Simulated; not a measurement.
# Phonons of WP

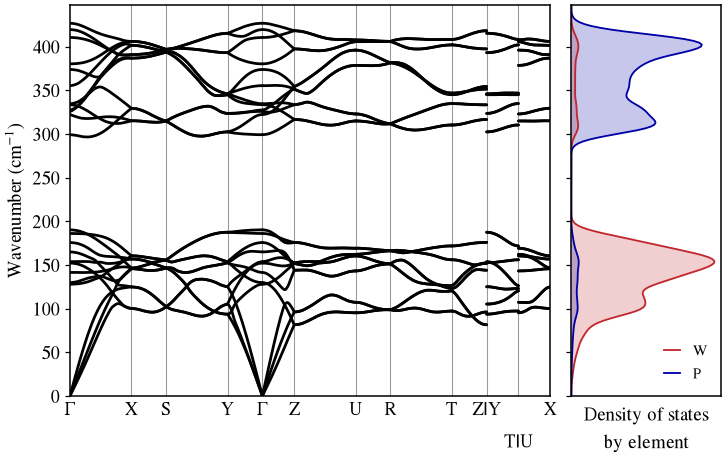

WP in the orthorhombic space group Pnma, a = 5.690 Å, b = 3.226 Å and c = 6.223 Å. The phonons were computed with PBEsol by density-functional perturbation theory on 2 × 4 × 2 wavevectors (a plane-wave cutoff of 420 eV and 6 × 12 × 6 k-points), at the computed lattice constants. The density of states is smoothed a little.

On the lines shown the spectrum ends at 427 cm⁻¹, at Γ. A gap from 190 to 296 cm⁻¹ parts the lower 12 branches from the upper 12. Under the gap W carries about 95 % of the kinetic energy, over it P carries about 95 %. Half of the modes lie below 190 cm⁻¹.

Measured cost: 17 s on 1 × NVIDIA GB200 with 16 threads of Arm Neoverse V2, shared host (DFPT phonons, PBEsol, PW, 8 atoms, k-mesh 6×12×6, cutoff 420 eV, q-mesh 2×4×2).
